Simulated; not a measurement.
Th₂Fe₂Si₂C: single-point calculation (part 1 of 4)

- system: Th₂Fe₂Si₂C (C2/m, 7 atoms in the cell)
- method: DFT PBE, scalar-relativistic, plane waves, PAW, spin-polarised

The structure derives from a Materials Project entry. Figures and captions count atoms from 1; the log counts them from 0 in places.

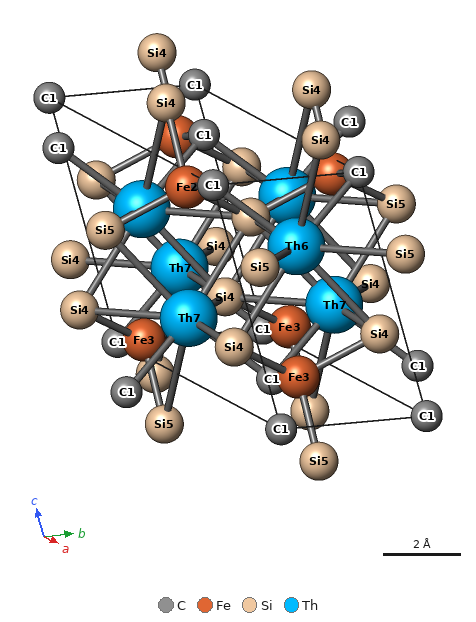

**Figure 1.** The structure (ball-and-stick view of the cell 2 times as large as that of the calculation, set on its symmetry axes, seen slightly off an axis; bonded neighbours outside the cell are drawn too; atoms are numbered from 1 in the order of the input).

**Input**
```yaml
crystal:
  lattice:
    - [5.6001872916, -2.0511946024, 0.0]
    - [5.6001872916, 2.0511946024, 0.0]
    - [-4.6587272375, 0.0, 5.551895675]
  atoms:
    - { symbol: C, position: [0.0, 0.0, 0.0] }
    - { symbol: Fe, position: [0.806076, 0.806076, 0.922865], spin: 2.5 }
    - { symbol: Fe, position: [0.193924, 0.193924, 0.077135], spin: -2.5 }
    - { symbol: Si, position: [0.827921, 0.827921, 0.27519] }
    - { symbol: Si, position: [0.172079, 0.172079, 0.72481] }
    - { symbol: Th, position: [0.440735, 0.440735, 0.701652] }
    - { symbol: Th, position: [0.559265, 0.559265, 0.298348] }
basis:
  ecutwfc: 420
  ecutrho_ratio: 4
kpoints:
  mp_grid: { grid: [6, 6, 4] }
hamiltonian:
  xc: pbe
scf:
  occupations: { method: gaussian, width: 0.05 }
output:
  forces: true
  stress: true
  eigenvalues: true
  populations: true
magnetization:
  spin_polarized: true
```

Launch command:
```bash
dft run input.yaml --threads 8 --pin off --max-ram 12288MiB --backend cpu --events-out ev --progress --plain --runs-dir out
```

**Output**
```
Th: projections on atomic orbitals take those of the free atom [Xe 4f14 5d10] 5f0 6s2 6p6 6d2 7s2, of charge +0.00 (hamiltonian.pseudopotentials.projection_atoms); the dataset's partial waves leave at most 9.8e-5 of an orbital's norm unspanned inside its sphere
Engine: dft, aarch64-unknown-linux-gnu
Pseudopotentials: kind: paw
Pseudopotential: C, paw, valence charge 4, recommended cutoff 420 eV (normal), C.paw
Pseudopotential: Fe, paw, valence charge 16, recommended cutoff 420 eV (normal), Fe.paw
Pseudopotential: Si, paw, valence charge 4, recommended cutoff 420 eV (normal), Si.paw
Pseudopotential: Th, paw, valence charge 12, recommended cutoff 420 eV (normal), Th.paw
Functional definition: PBE
  parameter kappa = 0.804
  parameter beta = 0.06672455060314922
  exchange = pbe_x(kappa = kappa, mu = beta*pi^2/3)
  correlation = pbe_c(beta = beta)
Crystal: 7 atoms, lattice volume = 127.550 Å³
Basis set: ecut = 420 eV, 2447 PW (Γ), exchange–correlation on 80×80×100 points (8 copies of the dense FFT grid, shifted against one another)
Bands: 44, of which v1, the nominal top of the filled ones, is band 34 counted from 1 (33 counted from 0)
Symmetry: 2 space group operations
Space group: Cm (ITA 8), of the structure as read, at distance tolerance 5.0e-5 Å
Magnetic group: BNS 12.60 (UNI 67), of the structure as read, at distance tolerance 5.0e-5 Å
k-points: 47 of 144 (time reversal used)
Non-local potential: C, projectors of the file, l = 0: 2, l = 1: 2, l = 2: 1
Non-local potential: Fe, projectors of the file, l = 0: 3, l = 1: 2, l = 2: 3, l = 3: 1
Non-local potential: Si, projectors of the file, l = 0: 2, l = 1: 2, l = 2: 2
Non-local potential: Th, projectors of the file, l = 0: 3, l = 1: 2, l = 2: 2, l = 3: 3
PAW form: soft (Blöchl's): semilocal exchange-correlation on the pseudo side does not see the compensation charge
PAW one-centre angular grid: C, 110 points (default); XC on 64 Gauss nodes
PAW one-centre angular grid: Fe, 590 points (default); XC on 64 Gauss nodes
PAW one-centre angular grid: Si, 110 points (default); XC on 64 Gauss nodes
PAW one-centre angular grid: Th, 590 points (default); XC on 64 Gauss nodes
Initial density: superposition of atomic densities (chi_scale 0.1, normalization cell, long waves kept (reshape's long-wave potential 0.02 eV rms))
Starting moments: Σ|m| = 5 μB on 2 of 7 sites
Starting magnetic order: antiferromagnet; an inversion exchanges its spin sublattices: spin-degenerate at every k-point
Initial wavefunctions: pseudopotential atomic-orbital guess
Functional: x = pbe(κ = 0.804, μ = 0.2195149727645171), c = pbe(β = 0.06672455060314922)
SCF iter   1: F=—  HF=-36958.404134 eV  |F-HF|=—  |Δ(HF+E_count)|=         —  Δρ=7.80e-2 (↑7.80e-2 ↓7.80e-2)  dr2=1.66e1  dr2_m=2.56e0  M=0.000 μB ∫|m|=3.249 μB  β_m=0.30  ethr=3.10e-3  ⟨swp⟩=6.0  Hψ=16707  notcnv=0  defer=4
Mixer restart at iter 1: flushing history
preconditioner: auto → Kerker (q_TF=auto, 2.457 Å⁻¹)  [metal: Δε(μ)=0.016 eV  Ē_g=8.570 eV  σ=0.050 eV  W_gap=0.17  n_scr=40 (ndim 8)  ℏωp=22.8 eV  f_vac=0.000  D(μ)=6.55/eV (n_scr^D=54)]
spin=Collinear: Kerker preconditioning applied to the charge; magnetization (m = ρ↑ − ρ↓) channel mixes plain (no charge-response kernel on spin).
SCF iter   2: F=—  HF=-36952.458032 eV  |F-HF|=—  |Δ(HF+E_count)|=    5.95e0  Δρ=2.53e-2 (↑2.53e-2 ↓2.53e-2)  dr2=8.03e-1  dr2_m=5.69e-1  M=0.000 μB ∫|m|=3.566 μB  β_m=0.32  ethr=3.10e-3  ⟨swp⟩=4.0  Hψ=10579  notcnv=0  defer=378
SCF iter   3: F=—  HF=-36953.269837 eV  |F-HF|=—  |Δ(HF+E_count)|=   8.12e-1  Δρ=2.71e-2 (↑2.71e-2 ↓2.71e-2)  dr2=5.95e-1  dr2_m=7.50e-1  M=0.000 μB ∫|m|=3.152 μB  β_m=0.66  ethr=1.18e-3  ⟨swp⟩=3.1  Hψ=6863  notcnv=0  defer=368
SCF iter   4: F=—  HF=-36954.484439 eV  |F-HF|=—  |Δ(HF+E_count)|=    1.21e0  Δρ=2.53e-2 (↑2.53e-2 ↓2.53e-2)  dr2=6.97e-1  dr2_m=6.77e-1  M=-0.000 μB ∫|m|=2.537 μB  β_m=0.43  ethr=8.75e-4  ⟨swp⟩=3.4  Hψ=6703  notcnv=0  defer=368
SCF iter   5: F=—  HF=-36954.856731 eV  |F-HF|=—  |Δ(HF+E_count)|=   3.72e-1  Δρ=1.56e-2 (↑1.56e-2 ↓1.56e-2)  dr2=9.40e-2  dr2_m=2.65e-1  M=-0.000 μB ∫|m|=2.058 μB  β_m=0.58  ethr=8.75e-4  ⟨swp⟩=3.4  Hψ=7900  notcnv=0  defer=294
SCF iter   6: F=—  HF=-36954.835731 eV  |F-HF|=—  |Δ(HF+E_count)|=   2.10e-2  Δρ=9.35e-3 (↑9.35e-3 ↓9.35e-3)  dr2=3.71e-1  dr2_m=1.60e-2  M=-0.000 μB ∫|m|=1.211 μB  β_m=0.84  ethr=1.38e-4  ⟨swp⟩=5.0  Hψ=10608  notcnv=0  defer=294
SCF iter   7: F=—  HF=-36954.946431 eV  |F-HF|=—  |Δ(HF+E_count)|=   1.11e-1  Δρ=4.63e-3 (↑4.60e-3 ↓4.63e-3)  dr2=4.05e-3  dr2_m=2.35e-2  M=0.000 μB ∫|m|=1.202 μB  β_m=0.92  ethr=1.38e-4  ⟨swp⟩=4.5  Hψ=10587  notcnv=0  defer=314
SCF iter   8: F=—  HF=-36954.948383 eV  |F-HF|=—  |Δ(HF+E_count)|=   1.95e-3  Δρ=3.38e-3 (↑3.38e-3 ↓3.32e-3)  dr2=1.26e-2  dr2_m=1.12e-2  M=-0.000 μB ∫|m|=0.963 μB  β_m=0.96  ethr=5.96e-6  ⟨swp⟩=3.0  Hψ=8148  notcnv=0  defer=314
SCF iter   9: F=—  HF=-36954.949070 eV  |F-HF|=—  |Δ(HF+E_count)|=   6.87e-4  Δρ=2.22e-3 (↑1.57e-3 ↓2.22e-3)  dr2=8.35e-3  dr2_m=2.36e-3  M=0.001 μB ∫|m|=0.517 μB  β_m=0.98  ethr=5.96e-6  ⟨swp⟩=3.0  Hψ=9352  notcnv=0  defer=314
SCF iter  10: F=—  HF=-36954.952287 eV  |F-HF|=—  |Δ(HF+E_count)|=   3.22e-3  Δρ=1.50e-3 (↑1.50e-3 ↓1.41e-3)  dr2=8.49e-3  dr2_m=4.19e-5  M=0.000 μB ∫|m|=0.150 μB  β_m=0.71  ethr=5.96e-6  ⟨swp⟩=2.6  Hψ=8464  notcnv=0  defer=314
SCF iter  11: F=—  HF=-36954.952232 eV  |F-HF|=—  |Δ(HF+E_count)|=   5.48e-5  Δρ=4.80e-4 (↑3.55e-4 ↓4.80e-4)  dr2=3.91e-4  dr2_m=1.11e-4  M=0.000 μB ∫|m|=0.172 μB  β_m=0.86  ethr=5.96e-6  ⟨swp⟩=2.0  Hψ=7841  notcnv=0  defer=318
SCF iter  12: F=—  HF=-36954.952370 eV  |F-HF|=—  |Δ(HF+E_count)|=   1.38e-4  Δρ=2.20e-4 (↑2.20e-4 ↓2.18e-4)  dr2=1.97e-4  dr2_m=9.87e-6  M=0.001 μB ∫|m|=0.066 μB  β_m=0.93  ethr=5.74e-7  ⟨swp⟩=2.4  Hψ=6929  notcnv=0  defer=318
SCF iter  13: F=—  HF=-36954.952412 eV  |F-HF|=—  |Δ(HF+E_count)|=   4.19e-5  Δρ=1.25e-4 (↑1.25e-4 ↓1.25e-4)  dr2=6.79e-5  dr2_m=1.59e-6  M=0.001 μB ∫|m|=0.016 μB  β_m=0.88  ethr=2.89e-7  ⟨swp⟩=2.0  Hψ=7083  notcnv=0  defer=316
SCF iter  14: F=—  HF=-36954.952412 eV  |F-HF|=—  |Δ(HF+E_count)|=   5.76e-8  Δρ=3.37e-5 (↑2.70e-5 ↓3.37e-5)  dr2=2.32e-6  dr2_m=6.00e-7  M=0.001 μB ∫|m|=0.012 μB  β_m=0.94  ethr=9.98e-8  ⟨swp⟩=2.0  Hψ=5444  notcnv=0  defer=316
SCF iter  15: F=—  HF=-36954.952413 eV  |F-HF|=—  |Δ(HF+E_count)|=   1.74e-6  Δρ=2.72e-5 (↑2.72e-5 ↓2.43e-5)  dr2=2.70e-6  dr2_m=1.85e-7  M=0.001 μB ∫|m|=0.007 μB  β_m=0.97  ethr=3.41e-9  ⟨swp⟩=2.2  Hψ=7021  notcnv=0  defer=316
SCF iter  16: F=—  HF=-36954.952414 eV  |F-HF|=—  |Δ(HF+E_count)|=   4.51e-7  Δρ=2.02e-5 (↑2.02e-5 ↓1.36e-5)  dr2=1.29e-6  dr2_m=5.71e-8  M=0.001 μB ∫|m|=0.004 μB  β_m=0.91  ethr=3.41e-9  ⟨swp⟩=2.0  Hψ=5507  notcnv=0  defer=316
SCF iter  17: F=—  HF=-36954.952414 eV  |F-HF|=—  |Δ(HF+E_count)|=   1.39e-7  Δρ=4.88e-6 (↑4.88e-6 ↓2.44e-6)  dr2=4.27e-8  dr2_m=7.23e-9  M=0.001 μB ∫|m|=0.001 μB  β_m=0.96  ethr=1.89e-9  ⟨swp⟩=2.1  Hψ=5867  notcnv=0  defer=316
SCF iter  18: F=—  HF=-36954.952414 eV  |F-HF|=—  |Δ(HF+E_count)|=   1.51e-8  Δρ=3.42e-6 (↑2.89e-6 ↓3.42e-6)  dr2=2.25e-8  dr2_m=6.69e-9  M=0.001 μB ∫|m|=0.001 μB  β_m=0.98  ethr=6.28e-11  ⟨swp⟩=2.4  Hψ=7266  notcnv=0  defer=316
SCF iter  19: F=—  HF=-36954.952414 eV  |F-HF|=—  |Δ(HF+E_count)|=   4.45e-9  Δρ=3.84e-6 (↑1.99e-6 ↓3.84e-6)  dr2=6.32e-9  dr2_m=9.42e-9  M=0.001 μB ∫|m|=0.002 μB  β_m=0.99  ethr=3.31e-11  ⟨swp⟩=2.0  Hψ=5479  notcnv=0  defer=316
SCF iter  20: F=-36954.952413 eV  HF=-36954.952414 eV  |F-HF|=9.23e-7  |Δ(HF+E_count)|=   5.00e-8  Δρ=2.16e-5 (↑2.16e-5 ↓8.35e-6)  dr2=1.01e-6  dr2_m=5.93e-8  M=0.003 μB ∫|m|=0.004 μB  β_m=0.76  ethr=9.29e-12  ⟨swp⟩=3.8  Hψ=9339  notcnv=0  defer=316  recentre
SCF iter  21: F=-36954.952414 eV  HF=-36954.952414 eV  |F-HF|=3.13e-10  |Δ(HF+E_count)|=   3.62e-8  Δρ=4.80e-6 (↑4.75e-6 ↓4.80e-6)  dr2=5.41e-10  dr2_m=2.66e-8  M=0.002 μB ∫|m|=0.003 μB  β_m=0.88  ethr=9.29e-12  ⟨swp⟩=3.7  Hψ=9163  notcnv=0  defer=316
SCF iter  22: F=-36954.952414 eV  HF=-36954.952414 eV  |F-HF|=2.73e-9  |Δ(HF+E_count)|=   1.97e-8  Δρ=7.14e-6 (↑7.14e-6 ↓6.83e-6)  dr2=2.02e-9  dr2_m=5.66e-8  M=0.003 μB ∫|m|=0.004 μB  β_m=0.88  ethr=1.00e-12  ⟨swp⟩=3.2  Hψ=9017  notcnv=0  defer=316
SCF iter  23: F=-36954.952414 eV  HF=-36954.952414 eV  |F-HF|=8.23e-9  |Δ(HF+E_count)|=   4.85e-8  Δρ=1.09e-5 (↑9.41e-6 ↓1.09e-5)  dr2=4.79e-9  dr2_m=1.20e-7  M=0.005 μB ∫|m|=0.005 μB  β_m=0.94  ethr=1.00e-12  ⟨swp⟩=4.4  Hψ=10632  notcnv=0  defer=316
SCF iter  24: F=-36954.952414 eV  HF=-36954.952414 eV  |F-HF|=1.22e-8  |Δ(HF+E_count)|=   1.21e-7  Δρ=1.60e-5 (↑1.60e-5 ↓1.51e-5)  dr2=1.95e-9  dr2_m=2.81e-7  M=0.007 μB ∫|m|=0.008 μB  β_m=0.97  ethr=1.00e-12  ⟨swp⟩=4.0  Hψ=11039  notcnv=0  defer=316
SCF iter  25: F=-36954.952414 eV  HF=-36954.952415 eV  |F-HF|=1.66e-7  |Δ(HF+E_count)|=   4.07e-7  Δρ=2.75e-5 (↑2.75e-5 ↓2.11e-5)  dr2=1.35e-7  dr2_m=6.73e-7  M=0.012 μB ∫|m|=0.013 μB  β_m=0.98  ethr=1.00e-12  ⟨swp⟩=4.0  Hψ=11833  notcnv=0  defer=316
SCF iter  26: F=-36954.952416 eV  HF=-36954.952416 eV  |F-HF|=1.57e-7  |Δ(HF+E_count)|=         —  Δρ=4.12e-5 (↑4.12e-5 ↓3.47e-5)  dr2=6.68e-8  dr2_m=1.68e-6  M=0.019 μB ∫|m|=0.021 μB  β_m=0.98  ethr=1.00e-12  ⟨swp⟩=4.6  Hψ=12339  notcnv=0  defer=316
Mixer restart at iter 26: flushing history
SCF iter  27: F=—  HF=-36954.952416 eV  |F-HF|=—  |Δ(HF+E_count)|=   3.90e-7  Δρ=5.25e-5 (↑3.17e-5 ↓5.25e-5)  dr2=4.82e-7  dr2_m=2.06e-6  M=0.021 μB ∫|m|=0.023 μB  β_m=0.99  ethr=1.00e-12  ⟨swp⟩=4.0  Hψ=11600  notcnv=0  defer=316
SCF iter  28: F=-36954.952400 eV  HF=-36954.952417 eV  |F-HF|=1.66e-5  |Δ(HF+E_count)|=   9.50e-7  Δρ=1.11e-4 (↑1.11e-4 ↓2.82e-5)  dr2=1.75e-5  dr2_m=2.41e-6  M=0.023 μB ∫|m|=0.025 μB  β_m=0.64  ethr=1.00e-12  ⟨swp⟩=5.0  Hψ=13650  notcnv=0  defer=316  recentre
SCF iter  29: F=-36954.952416 eV  HF=-36954.952416 eV  |F-HF|=1.78e-7  |Δ(HF+E_count)|=   6.51e-7  Δρ=4.86e-5 (↑4.12e-5 ↓4.86e-5)  dr2=6.17e-8  dr2_m=2.36e-6  M=0.022 μB ∫|m|=0.025 μB  β_m=0.74  ethr=1.00e-12  ⟨swp⟩=5.0  Hψ=13600  notcnv=0  defer=316
SCF iter  30: F=-36954.952417 eV  HF=-36954.952417 eV  |F-HF|=1.48e-7  |Δ(HF+E_count)|=   5.45e-7  Δρ=4.98e-5 (↑4.96e-5 ↓4.98e-5)  dr2=2.62e-9  dr2_m=2.89e-6  M=0.025 μB ∫|m|=0.028 μB  β_m=0.87  ethr=1.00e-12  ⟨swp⟩=4.0  Hψ=11012  notcnv=0  defer=316
SCF iter  31: F=-36954.952418 eV  HF=-36954.952418 eV  |F-HF|=2.23e-7  |Δ(HF+E_count)|=   1.06e-6  Δρ=6.00e-5 (↑6.00e-5 ↓5.62e-5)  dr2=3.01e-8  dr2_m=3.95e-6  M=0.029 μB ∫|m|=0.032 μB  β_m=0.93  ethr=1.00e-12  ⟨swp⟩=4.0  Hψ=12148  notcnv=0  defer=316
SCF iter  32: F=-36954.952420 eV  HF=-36954.952420 eV  |F-HF|=3.50e-7  |Δ(HF+E_count)|=         —  Δρ=7.53e-5 (↑7.53e-5 ↓6.87e-5)  dr2=5.79e-8  dr2_m=6.07e-6  M=0.036 μB ∫|m|=0.040 μB  β_m=0.93  ethr=1.00e-12  ⟨swp⟩=4.5  Hψ=12413  notcnv=0  defer=316
Mixer restart at iter 32: flushing history
SCF iter  33: F=—  HF=-36954.952421 eV  |F-HF|=—  |Δ(HF+E_count)|=   1.38e-6  Δρ=8.74e-5 (↑7.27e-5 ↓8.74e-5)  dr2=2.27e-7  dr2_m=7.49e-6  M=0.040 μB ∫|m|=0.044 μB  β_m=0.96  ethr=1.00e-12  ⟨swp⟩=4.1  Hψ=11839  notcnv=0  defer=316
SCF iter  34: F=-36954.952414 eV  HF=-36954.952423 eV  |F-HF|=8.92e-6  |Δ(HF+E_count)|=   1.44e-6  Δρ=1.32e-4 (↑1.32e-4 ↓4.38e-5)  dr2=9.00e-6  dr2_m=8.52e-6  M=0.043 μB ∫|m|=0.048 μB  β_m=0.52  ethr=1.00e-12  ⟨swp⟩=5.0  Hψ=13163  notcnv=0  defer=316
SCF iter  35: F=-36954.952422 eV  HF=-36954.952424 eV  |F-HF|=1.85e-6  |Δ(HF+E_count)|=   1.36e-6  Δρ=1.12e-4 (↑1.12e-4 ↓7.48e-5)  dr2=1.44e-6  dr2_m=1.01e-5  M=0.047 μB ∫|m|=0.052 μB  β_m=0.82  ethr=1.00e-12  ⟨swp⟩=4.5  Hψ=12379  notcnv=0  defer=316
SCF iter  36: F=-36954.952427 eV  HF=-36954.952428 eV  |F-HF|=8.25e-7  |Δ(HF+E_count)|=         —  Δρ=1.13e-4 (↑1.13e-4 ↓1.02e-4)  dr2=1.61e-7  dr2_m=1.35e-5  M=0.054 μB ∫|m|=0.060 μB  β_m=0.82  ethr=1.00e-12  ⟨swp⟩=4.6  Hψ=12905  notcnv=0  defer=316
Mixer restart at iter 36: flushing history
SCF iter  37: F=—  HF=-36954.952430 eV  |F-HF|=—  |Δ(HF+E_count)|=         —  Δρ=1.29e-4 (↑1.08e-4 ↓1.29e-4)  dr2=5.33e-7  dr2_m=1.64e-5  M=0.059 μB ∫|m|=0.066 μB  β_m=0.82  ethr=1.00e-12  ⟨swp⟩=4.5  Hψ=12393  notcnv=0  defer=316
Mixer restart at iter 37: flushing history
SCF iter  38: F=—  HF=-36954.952434 eV  |F-HF|=—  |Δ(HF+E_count)|=         —  Δρ=1.48e-4 (↑1.48e-4 ↓1.07e-4)  dr2=2.00e-6  dr2_m=1.90e-5  M=0.065 μB ∫|m|=0.072 μB  β_m=0.82  ethr=1.00e-12  ⟨swp⟩=4.6  Hψ=12833  notcnv=0  defer=316
Mixer restart at iter 38: flushing history
SCF iter  39: F=—  HF=-36954.952437 eV  |F-HF|=—  |Δ(HF+E_count)|=         —  Δρ=1.83e-4 (↑9.84e-5 ↓1.83e-4)  dr2=8.89e-6  dr2_m=2.26e-5  M=0.071 μB ∫|m|=0.079 μB  β_m=0.82  ethr=1.00e-12  ⟨swp⟩=5.0  Hψ=13282  notcnv=0  defer=316
Mixer restart at iter 39: flushing history
SCF iter  40: F=—  HF=-36954.952443 eV  |F-HF|=—  |Δ(HF+E_count)|=         —  Δρ=2.41e-4 (↑2.41e-4 ↓7.88e-5)  dr2=3.66e-5  dr2_m=2.65e-5  M=0.077 μB ∫|m|=0.086 μB  β_m=0.82  ethr=1.00e-12  ⟨swp⟩=5.9  Hψ=15020  notcnv=0  defer=316
Mixer restart at iter 40: flushing history
```

The PBE single point behind this (7 atoms in its input) needed 2.4 min on 8 threads of Arm Neoverse V2, with a peak memory of 1.6 GiB. The host was shared, and the program was a development build.
